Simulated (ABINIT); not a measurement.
**CdTe (F-43m): a self-consistent loop beyond G0W0, cycle by cycle**

Aim: iterate the self-energy on CdTe (F-43m) and follow the gap from cycle to cycle.

Program: ABINIT 10.8.3. Level of theory: PBE and many-body steps on it, plane waves. Results are calculated unless marked as measured.

**The experiments to reproduce.**

- Gap 1.48 ± 0.02 eV: direct optical gap from Tauc analysis, 1.5 h deposition; UV-vis diffuse reflectance; film (electrodeposited 1.5 h on FTO, Te-rich) (“Electrodeposition of CdTe Thin Films for Solar Energy Water Splitting”, 2020, pmc:7177234).

- Gap 1.592 eV: near-band-edge L1 bound-exciton energy extrapolated to 0 K (Varshni), slightly below the true gap; temperature-dependent photoluminescence; 0 K; bulk crystal (vertical Bridgman single crystal) (“Photoluminescence characteristics of Cd1-xMnxTe single crystals grown by the vertical Bridgman method”, 2012, pmc:3275455).

- Gap 1.32 ± 0.02 eV: direct optical gap from Tauc analysis, 2.5 h deposition; UV-vis diffuse reflectance; film (electrodeposited 2.5 h on FTO, nearly stoichiometric) (“Electrodeposition of CdTe Thin Films for Solar Energy Water Splitting”, 2020, pmc:7177234).

This is a report of a sequence of runs, with most program output left out.

### Step 1. The structure

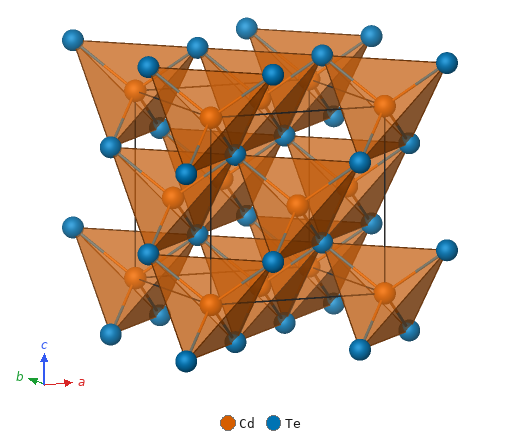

The starting structure, seen slightly off an axis (cadmium orange, tellurium blue). This picture shows the conventional cell, with its axes. Some periodic images of atoms are drawn too.

As a file:

```cif
data_structure
_symmetry_space_group_name_H-M 'P 1'
_symmetry_Int_Tables_number 1
_cell_length_a 4.5821
_cell_length_b 4.5821
_cell_length_c 4.5821
_cell_angle_alpha 60.000
_cell_angle_beta 60.000
_cell_angle_gamma 60.000
_cell_volume 68.02
loop_
_atom_site_label
_atom_site_type_symbol
_atom_site_fract_x
_atom_site_fract_y
_atom_site_fract_z
_atom_site_occupancy
Cd1 Cd 0.00000 0.00000 0.00000 1
Te2 Te 0.25000 0.25000 0.25000 1
```

The cell and positions come from the Crystallography Open Database and are kept as given unless a step says otherwise. Spin-orbit coupling is left out unless a step names it.

### Step 2. Empty states on the mesh, 4×4×4 mesh, 105 bands

This step: ABINIT 10.8.3; DFT, PBE, plane waves, norm-conserving pseudopotentials.

The sums over transitions need many empty states on a uniform mesh; this step solves for them.

run.abi

```
acell 3*1.0 Angstrom
rprim 
  0.000000000000 3.240000000000 3.240000000000
  3.240000000000 0.000000000000 3.240000000000
  3.240000000000 3.240000000000 0.000000000000
ntypat 2
znucl 48 52
natom 2
typat 1 2
xred 
  0.000000000000 0.000000000000 0.000000000000
  0.250000000000 0.250000000000 0.250000000000
pp_dirpath "pseudos"
pseudos "Cd.upf, Te.upf"
ecut 47
ngkpt 4 4 4
nshiftk 1
shiftk 0 0 0
kptopt 1
chksymbreak 0
iscf -2
irdden 1
istwfk *1
nband 105
nbdbuf 8
tolwfr 1e-09
nstep 60
prtvol 0
indata_prefix "in"
outdata_prefix "out"
tmpdata_prefix "tmp"
```

Run with:

```console
$ OMP_NUM_THREADS=1 mpirun -n 8 abinit run.abi > log
```

Elapsed: 33 s, on 8 MPI ranks of Arm Neoverse V1, shared host; peak memory 0.71 GiB.

This step gave:

* gap: 0.7714 eV
* k of the valence top: 0, 0, 0
* k of the conduction bottom: 0, 0, 0
* least direct gap: 0.7714 eV
* k points computed: 8
* lowest point of the top converged band, above the valence top: 57.0840 eV

On this mesh the gap is 0.771 eV.

The density comes from a self-consistent run that is not shown.

### Step 3. Screening, 4×4×4 mesh, 97 bands, screening to 108.8 eV

The RPA dielectric matrix is built and inverted for each q.

This step: RPA screening on PBE, plane waves, norm-conserving pseudopotentials.

run.abi, as its differences from that of step 2:

```diff
@@ -20,10 +20,11 @@
 chksymbreak 0
-iscf -2
-irdden 1
 istwfk *1
-nband 105
-nbdbuf 8
-tolwfr 1e-09
-nstep 60
-prtvol 0
+occopt 1
+irdwfk 1
+optdriver 3
+nband 97
+ecuteps 4
+inclvkb 2
+awtr 1
+symchi 1
 indata_prefix "in"
```

Wall time 35 s (8 MPI ranks); peak memory 2.3 GiB.

Numbers from this step:

* ε∞ with local fields, on this mesh, along the program's q direction: 28.42
* the same without local fields: 29.81
* plasma frequency: 27.01 eV
* plane waves in the screening matrix: 169

Local fields lower ε∞ by 5 %.

### Step 4. G0W0

The self-energy is evaluated for the states that the input lists, and the levels follow from it, in one-shot runs by the linearised quasiparticle equation.

This step: G0W0 on PBE, plane waves, norm-conserving pseudopotentials.

run.abi, as its differences from that of step 3:

```diff
@@ -23,8 +23,15 @@
 irdwfk 1
-optdriver 3
+optdriver 4
 nband 97
+gwcalctyp 0
+ecutsigx 47
+symsigma 1
+nkptgw 1
+kptgw 
+  0.0000000000 0.0000000000 0.0000000000
+bdgw 
+  16 22
 ecuteps 4
-inclvkb 2
-awtr 1
-symchi 1
+irdscr 1
+ppmodel 1
 indata_prefix "in"
```

Run time: 4.9 s. Hardware: 8 MPI ranks; peak memory 1.9 GiB; 38 s of CPU time.

This step gave:

```
G0W0 gap on the points computed              : 1.868 eV
starting gap on the mesh                     : 0.7714 eV
k of the valence top                         : 0, 0, 0
k of the conduction bottom                   : 0, 0, 0
Z at the valence top                         : 0.796
Z at the conduction bottom                   : 0.808
least direct G0W0 gap on the computed points : 1.868 eV
```

The gap on the mesh goes from 0.77 eV to 1.87 eV, a correction of +1.10 eV.

### Step 5. QSGW, cycle 1

This step: QSGW on PBE, plane waves, norm-conserving pseudopotentials.

run.abi, as its differences from that of step 4:

```diff
@@ -25,10 +25,24 @@
 nband 97
-gwcalctyp 0
+gwcalctyp 28
 ecutsigx 47
-symsigma 1
-nkptgw 1
+symsigma 0
+nkptgw 8
 kptgw 
   0.0000000000 0.0000000000 0.0000000000
+  0.2500000000 0.0000000000 0.0000000000
+  0.5000000000 0.0000000000 0.0000000000
+  0.2500000000 0.2500000000 0.0000000000
+  0.5000000000 0.2500000000 0.0000000000
+  -0.2500000000 0.2500000000 0.0000000000
+  0.5000000000 0.5000000000 0.0000000000
+  -0.2500000000 0.5000000000 0.2500000000
 bdgw 
-  16 22
+  11 28
+  11 28
+  11 28
+  11 28
+  11 28
+  11 28
+  11 28
+  11 28
 ecuteps 4
```

Elapsed: 3.3 min, on 8 MPI ranks; peak memory 4.7 GiB.

This step gave:

```yaml
quasiparticle_gap_on_the_mesh: 2.102 eV
gap_of_the_density_functional_on_the_mesh: 0.7714 eV
k_of_the_valence_top: 0, 0, 0
k_of_the_conduction_bottom: 0, 0, 0
z_at_the_valence_top: 1
z_at_the_conduction_bottom: 1
least_direct_quasiparticle_gap_on_the_computed_points: 2.102 eV
```

Against G0W0 in ABINIT (4×4×4 mesh, 97 bands, screening to 108.8 eV, Godby-Needs plasmon pole), the gap moves by +0.234 eV.

### Step 6. Screening, 4×4×4 mesh, 97 bands, screening to 108.8 eV

This step: RPA screening on PBE, plane waves, norm-conserving pseudopotentials.

run.abi

```
acell 3*1.0 Angstrom
rprim 
  0.000000000000 3.240000000000 3.240000000000
  3.240000000000 0.000000000000 3.240000000000
  3.240000000000 3.240000000000 0.000000000000
ntypat 2
znucl 48 52
natom 2
typat 1 2
xred 
  0.000000000000 0.000000000000 0.000000000000
  0.250000000000 0.250000000000 0.250000000000
pp_dirpath "pseudos"
pseudos "Cd.upf, Te.upf"
ecut 47
ngkpt 4 4 4
nshiftk 1
shiftk 0 0 0
kptopt 1
chksymbreak 0
istwfk *1
occopt 1
irdwfk 1
optdriver 3
nband 97
ecuteps 4
inclvkb 2
awtr 1
symchi 1
gwcalctyp 28
mbpt_sciss 1.381 eV
nqptdm 1
qptdm 
  0 0 0
indata_prefix "in"
outdata_prefix "out"
tmpdata_prefix "tmp"
```

Run time: 7.6 s. Hardware: 8 MPI ranks; peak memory 2 GiB; 60 s of CPU time.

This step gave:

```yaml
eps_infinity_with_local_fields_on_this_mesh_along_the_program_s_q_direction: 14.15
the_same_without_local_fields: 14.89
plasma_frequency: 27.01 eV
plane_waves_in_the_screening_matrix: 169
```

This screening uses the functional's bands under a rigid shift, the mean opening of the cycle before.

### Step 7. Screening, 4×4×4 mesh, 97 bands, screening to 108.8 eV

This step: RPA screening on PBE from quasiparticle energies and orbitals, plane waves, norm-conserving pseudopotentials.

run.abi, as its differences from that of step 6:

```diff
@@ -29,7 +29,13 @@
 symchi 1
+irdqps 1
 gwcalctyp 28
-mbpt_sciss 1.381 eV
-nqptdm 1
+nqptdm 7
 qptdm 
-  0 0 0
+  0.2500000000 0.0000000000 0.0000000000
+  0.5000000000 0.0000000000 0.0000000000
+  0.2500000000 0.2500000000 0.0000000000
+  0.5000000000 0.2500000000 0.0000000000
+  -0.2500000000 0.2500000000 0.0000000000
+  0.5000000000 0.5000000000 0.0000000000
+  -0.2500000000 0.5000000000 0.2500000000
 indata_prefix "in"
```

mrgscr.stdin

```
2
merged
q0_SCR
out_SCR
1
```

Run with:

```console
$ OMP_NUM_THREADS=1 mpirun -n 8 abinit run.abi > log; mrgscr < mrgscr.stdin
```

The job ended after 31 s (8 MPI ranks; peak memory 2.1 GiB).

This step gave:

```
plasma frequency                    : 27.01 eV
plane waves in the screening matrix : 169
```

This screening reads the quasiparticle levels of the cycle before.

### Step 8. QSGW, cycle 2

The corrected levels of the last cycle go back in.

This step: QSGW on PBE, plane waves, norm-conserving pseudopotentials.

run.abi, as its differences from that of step 7:

```diff
@@ -23,12 +23,10 @@
 irdwfk 1
-optdriver 3
+optdriver 4
 nband 97
-ecuteps 4
-inclvkb 2
-awtr 1
-symchi 1
-irdqps 1
 gwcalctyp 28
-nqptdm 7
-qptdm 
+ecutsigx 47
+symsigma 0
+nkptgw 8
+kptgw 
+  0.0000000000 0.0000000000 0.0000000000
   0.2500000000 0.0000000000 0.0000000000
@@ -40,2 +38,15 @@
   -0.2500000000 0.5000000000 0.2500000000
+bdgw 
+  11 28
+  11 28
+  11 28
+  11 28
+  11 28
+  11 28
+  11 28
+  11 28
+ecuteps 4
+irdscr 1
+ppmodel 1
+irdqps 1
 indata_prefix "in"
```

Run with:

```console
$ OMP_NUM_THREADS=1 mpirun -n 8 abinit run.abi > log
```

The job ended after 3.5 min (8 MPI ranks; peak memory 4.7 GiB).

This step gave:

| Quantity | Value |
| --- | --- |
| quasiparticle gap on the mesh | 2.173 eV |
| gap of the density functional on the mesh | 0.7714 eV |
| k of the valence top | 0, 0, 0 |
| k of the conduction bottom | 0, 0, 0 |
| least direct quasiparticle gap on the computed points | 2.173 eV |

Against the cycle before, the gap moves by +0.071 eV.

### Step 9. Screening, 4×4×4 mesh, 97 bands, screening to 108.8 eV

This step: RPA screening on PBE, plane waves, norm-conserving pseudopotentials.

run.abi

```
acell 3*1.0 Angstrom
rprim 
  0.000000000000 3.240000000000 3.240000000000
  3.240000000000 0.000000000000 3.240000000000
  3.240000000000 3.240000000000 0.000000000000
ntypat 2
znucl 48 52
natom 2
typat 1 2
xred 
  0.000000000000 0.000000000000 0.000000000000
  0.250000000000 0.250000000000 0.250000000000
pp_dirpath "pseudos"
pseudos "Cd.upf, Te.upf"
ecut 47
ngkpt 4 4 4
nshiftk 1
shiftk 0 0 0
kptopt 1
chksymbreak 0
istwfk *1
occopt 1
irdwfk 1
optdriver 3
nband 97
ecuteps 4
inclvkb 2
awtr 1
symchi 1
gwcalctyp 28
mbpt_sciss 1.483 eV
nqptdm 1
qptdm 
  0 0 0
indata_prefix "in"
outdata_prefix "out"
tmpdata_prefix "tmp"
```

It took 7.6 s on 8 MPI ranks; peak memory 2 GiB; 59 s of CPU time.

Numbers from this step:

- ε∞ with local fields, on this mesh, along the program's q direction: 13.73
- the same without local fields: 14.45
- plasma frequency: 27.01 eV
- plane waves in the screening matrix: 169

This screening uses the functional's bands under a rigid shift, the mean opening of the cycle before.

### Step 10. Screening, 4×4×4 mesh, 97 bands, screening to 108.8 eV

This step: RPA screening on PBE from quasiparticle energies and orbitals, plane waves, norm-conserving pseudopotentials.

run.abi, as its differences from that of step 9:

```diff
@@ -29,7 +29,13 @@
 symchi 1
+irdqps 1
 gwcalctyp 28
-mbpt_sciss 1.483 eV
-nqptdm 1
+nqptdm 7
 qptdm 
-  0 0 0
+  0.2500000000 0.0000000000 0.0000000000
+  0.5000000000 0.0000000000 0.0000000000
+  0.2500000000 0.2500000000 0.0000000000
+  0.5000000000 0.2500000000 0.0000000000
+  -0.2500000000 0.2500000000 0.0000000000
+  0.5000000000 0.5000000000 0.0000000000
+  -0.2500000000 0.5000000000 0.2500000000
 indata_prefix "in"
```

mrgscr.stdin is that of step 7.

Run with:

```console
$ OMP_NUM_THREADS=1 mpirun -n 8 abinit run.abi > log; mrgscr < mrgscr.stdin
```

Elapsed: 32 s, on 8 MPI ranks; peak memory 2.1 GiB.

This step gave:

- plasma frequency: 27.01 eV
- plane waves in the screening matrix: 169

This screening reads the quasiparticle levels of the cycle before.

### Step 11. QSGW, cycle 3

This step: QSGW on PBE, plane waves, norm-conserving pseudopotentials.

run.abi, as its differences from that of step 10:

```diff
@@ -23,12 +23,10 @@
 irdwfk 1
-optdriver 3
+optdriver 4
 nband 97
-ecuteps 4
-inclvkb 2
-awtr 1
-symchi 1
-irdqps 1
 gwcalctyp 28
-nqptdm 7
-qptdm 
+ecutsigx 47
+symsigma 0
+nkptgw 8
+kptgw 
+  0.0000000000 0.0000000000 0.0000000000
   0.2500000000 0.0000000000 0.0000000000
@@ -40,2 +38,15 @@
   -0.2500000000 0.5000000000 0.2500000000
+bdgw 
+  11 28
+  11 28
+  11 28
+  11 28
+  11 28
+  11 28
+  11 28
+  11 28
+ecuteps 4
+irdscr 1
+ppmodel 1
+irdqps 1
 indata_prefix "in"
```

Run with:

```console
$ OMP_NUM_THREADS=1 mpirun -n 8 abinit run.abi > log
```

Run time: 3.5 min. Hardware: 8 MPI ranks; peak memory 4.7 GiB; 28 min of CPU time.

Numbers from this step:

```yaml
quasiparticle_gap_on_the_mesh: 2.274 eV
gap_of_the_density_functional_on_the_mesh: 0.7714 eV
k_of_the_valence_top: 0, 0, 0
k_of_the_conduction_bottom: 0, 0, 0
least_direct_quasiparticle_gap_on_the_computed_points: 2.274 eV
```

Against the cycle before, the gap moves by +0.101 eV.

### Step 12. Screening, 4×4×4 mesh, 97 bands, screening to 108.8 eV

This step: RPA screening on PBE, plane waves, norm-conserving pseudopotentials.

run.abi

```
acell 3*1.0 Angstrom
rprim 
  0.000000000000 3.240000000000 3.240000000000
  3.240000000000 0.000000000000 3.240000000000
  3.240000000000 3.240000000000 0.000000000000
ntypat 2
znucl 48 52
natom 2
typat 1 2
xred 
  0.000000000000 0.000000000000 0.000000000000
  0.250000000000 0.250000000000 0.250000000000
pp_dirpath "pseudos"
pseudos "Cd.upf, Te.upf"
ecut 47
ngkpt 4 4 4
nshiftk 1
shiftk 0 0 0
kptopt 1
chksymbreak 0
istwfk *1
occopt 1
irdwfk 1
optdriver 3
nband 97
ecuteps 4
inclvkb 2
awtr 1
symchi 1
gwcalctyp 28
mbpt_sciss 1.576 eV
nqptdm 1
qptdm 
  0 0 0
indata_prefix "in"
outdata_prefix "out"
tmpdata_prefix "tmp"
```

The job ended after 7.4 s (8 MPI ranks; peak memory 2 GiB; 58 s of CPU time).

This step gave:

| Property | Result |
| --- | --- |
| ε∞ with local fields, on this mesh, along the program's q direction | 13.37 |
| the same without local fields | 14.07 |
| plasma frequency | 27.01 eV |
| plane waves in the screening matrix | 169 |

This screening uses the functional's bands under a rigid shift, the mean opening of the cycle before.

### Step 13. Screening, 4×4×4 mesh, 97 bands, screening to 108.8 eV

This step: RPA screening on PBE from quasiparticle energies and orbitals, plane waves, norm-conserving pseudopotentials.

run.abi, as its differences from that of step 12:

```diff
@@ -29,7 +29,13 @@
 symchi 1
+irdqps 1
 gwcalctyp 28
-mbpt_sciss 1.576 eV
-nqptdm 1
+nqptdm 7
 qptdm 
-  0 0 0
+  0.2500000000 0.0000000000 0.0000000000
+  0.5000000000 0.0000000000 0.0000000000
+  0.2500000000 0.2500000000 0.0000000000
+  0.5000000000 0.2500000000 0.0000000000
+  -0.2500000000 0.2500000000 0.0000000000
+  0.5000000000 0.5000000000 0.0000000000
+  -0.2500000000 0.5000000000 0.2500000000
 indata_prefix "in"
```

mrgscr.stdin is that of step 10.

Run with:

```console
$ OMP_NUM_THREADS=1 mpirun -n 8 abinit run.abi > log; mrgscr < mrgscr.stdin
```

Run time: 31 s. Hardware: 8 MPI ranks; peak memory 2.1 GiB; 4.1 min of CPU time.

This step gave:

```yaml
plasma_frequency: 27.01 eV
plane_waves_in_the_screening_matrix: 169
```

This screening reads the quasiparticle levels of the cycle before.

### Step 14. QSGW, cycle 4

This step: QSGW on PBE, plane waves, norm-conserving pseudopotentials.

run.abi, as its differences from that of step 13:

```diff
@@ -23,12 +23,10 @@
 irdwfk 1
-optdriver 3
+optdriver 4
 nband 97
-ecuteps 4
-inclvkb 2
-awtr 1
-symchi 1
-irdqps 1
 gwcalctyp 28
-nqptdm 7
-qptdm 
+ecutsigx 47
+symsigma 0
+nkptgw 8
+kptgw 
+  0.0000000000 0.0000000000 0.0000000000
   0.2500000000 0.0000000000 0.0000000000
@@ -40,2 +38,15 @@
   -0.2500000000 0.5000000000 0.2500000000
+bdgw 
+  11 28
+  11 28
+  11 28
+  11 28
+  11 28
+  11 28
+  11 28
+  11 28
+ecuteps 4
+irdscr 1
+ppmodel 1
+irdqps 1
 indata_prefix "in"
```

Run with:

```console
$ OMP_NUM_THREADS=1 mpirun -n 8 abinit run.abi > log
```

The job ended after 3.3 min (8 MPI ranks; peak memory 4.7 GiB).

Numbers from this step:

| Item | Value |
| --- | --- |
| quasiparticle gap on the mesh | 2.24 eV |
| gap of the density functional on the mesh | 0.7714 eV |
| k of the valence top | 0, 0, 0 |
| k of the conduction bottom | 0, 0, 0 |
| least direct quasiparticle gap on the computed points | 2.24 eV |

Against the cycle before, the gap moves by −0.034 eV.

### Step 15. Screening, 4×4×4 mesh, 97 bands, screening to 108.8 eV

This step: RPA screening on PBE, plane waves, norm-conserving pseudopotentials.

run.abi

```
acell 3*1.0 Angstrom
rprim 
  0.000000000000 3.240000000000 3.240000000000
  3.240000000000 0.000000000000 3.240000000000
  3.240000000000 3.240000000000 0.000000000000
ntypat 2
znucl 48 52
natom 2
typat 1 2
xred 
  0.000000000000 0.000000000000 0.000000000000
  0.250000000000 0.250000000000 0.250000000000
pp_dirpath "pseudos"
pseudos "Cd.upf, Te.upf"
ecut 47
ngkpt 4 4 4
nshiftk 1
shiftk 0 0 0
kptopt 1
chksymbreak 0
istwfk *1
occopt 1
irdwfk 1
optdriver 3
nband 97
ecuteps 4
inclvkb 2
awtr 1
symchi 1
gwcalctyp 28
mbpt_sciss 1.545 eV
nqptdm 1
qptdm 
  0 0 0
indata_prefix "in"
outdata_prefix "out"
tmpdata_prefix "tmp"
```

It took 7.2 s on 8 MPI ranks; peak memory 2.1 GiB.

Numbers from this step:

| Property | Result |
| --- | --- |
| ε∞ with local fields, on this mesh, along the program's q direction | 13.48 |
| the same without local fields | 14.19 |
| plasma frequency | 27.01 eV |
| plane waves in the screening matrix | 169 |

This screening uses the functional's bands under a rigid shift, the mean opening of the cycle before.

### Step 16. Screening, 4×4×4 mesh, 97 bands, screening to 108.8 eV

This step: RPA screening on PBE from quasiparticle energies and orbitals, plane waves, norm-conserving pseudopotentials.

run.abi, as its differences from that of step 15:

```diff
@@ -29,7 +29,13 @@
 symchi 1
+irdqps 1
 gwcalctyp 28
-mbpt_sciss 1.545 eV
-nqptdm 1
+nqptdm 7
 qptdm 
-  0 0 0
+  0.2500000000 0.0000000000 0.0000000000
+  0.5000000000 0.0000000000 0.0000000000
+  0.2500000000 0.2500000000 0.0000000000
+  0.5000000000 0.2500000000 0.0000000000
+  -0.2500000000 0.2500000000 0.0000000000
+  0.5000000000 0.5000000000 0.0000000000
+  -0.2500000000 0.5000000000 0.2500000000
 indata_prefix "in"
```

mrgscr.stdin is that of step 13.

Run with:

```console
$ OMP_NUM_THREADS=1 mpirun -n 8 abinit run.abi > log; mrgscr < mrgscr.stdin
```

It took 27 s on 8 MPI ranks; peak memory 2.1 GiB.

This step gave:

* plasma frequency: 27.01 eV
* plane waves in the screening matrix: 169

This screening reads the quasiparticle levels of the cycle before.

### Step 17. QSGW, cycle 5

This step: QSGW on PBE, plane waves, norm-conserving pseudopotentials.

run.abi, as its differences from that of step 16:

```diff
@@ -23,12 +23,10 @@
 irdwfk 1
-optdriver 3
+optdriver 4
 nband 97
-ecuteps 4
-inclvkb 2
-awtr 1
-symchi 1
-irdqps 1
 gwcalctyp 28
-nqptdm 7
-qptdm 
+ecutsigx 47
+symsigma 0
+nkptgw 8
+kptgw 
+  0.0000000000 0.0000000000 0.0000000000
   0.2500000000 0.0000000000 0.0000000000
@@ -40,2 +38,15 @@
   -0.2500000000 0.5000000000 0.2500000000
+bdgw 
+  11 28
+  11 28
+  11 28
+  11 28
+  11 28
+  11 28
+  11 28
+  11 28
+ecuteps 4
+irdscr 1
+ppmodel 1
+irdqps 1
 indata_prefix "in"
```

Run with:

```console
$ OMP_NUM_THREADS=1 mpirun -n 8 abinit run.abi > log
```

The job ended after 3.4 min (8 MPI ranks; peak memory 4.7 GiB; 27 min of CPU time).

This step gave:

```yaml
quasiparticle_gap_on_the_mesh: 2.262 eV
gap_of_the_density_functional_on_the_mesh: 0.7714 eV
k_of_the_valence_top: 0, 0, 0
k_of_the_conduction_bottom: 0, 0, 0
least_direct_quasiparticle_gap_on_the_computed_points: 2.262 eV
```

Against the cycle before, the gap moves by +0.022 eV.

[end of part 1 of 2]

[Paths, hosts, dates, memory and timing lines, banners, echoed tables and standing remarks are left out of the program output.]

[Logs are printed without paths, hosts, clocks, repeated set-up lines and the standing remarks that a program may print on its own settings, such as how far it seeks lower states.]

[Runs of the session that timed out or met a known fault of the program may be left out.]

[Hosts, paths, dates, database ids (printed as entryN), source tags and the programs' standing remarks are cut or masked in the printed files.]

[G0W0 gaps are taken among the corrected bands and points alone; a level outside them can change the order at an edge.]

[Where the unnamed code stands beside ABINIT at settings called matched, ABINIT's density can come from a denser mesh and the files from another edition; pairs whose starting gaps differed by over 0.03 eV were left out, so agreement reads better than it is.]
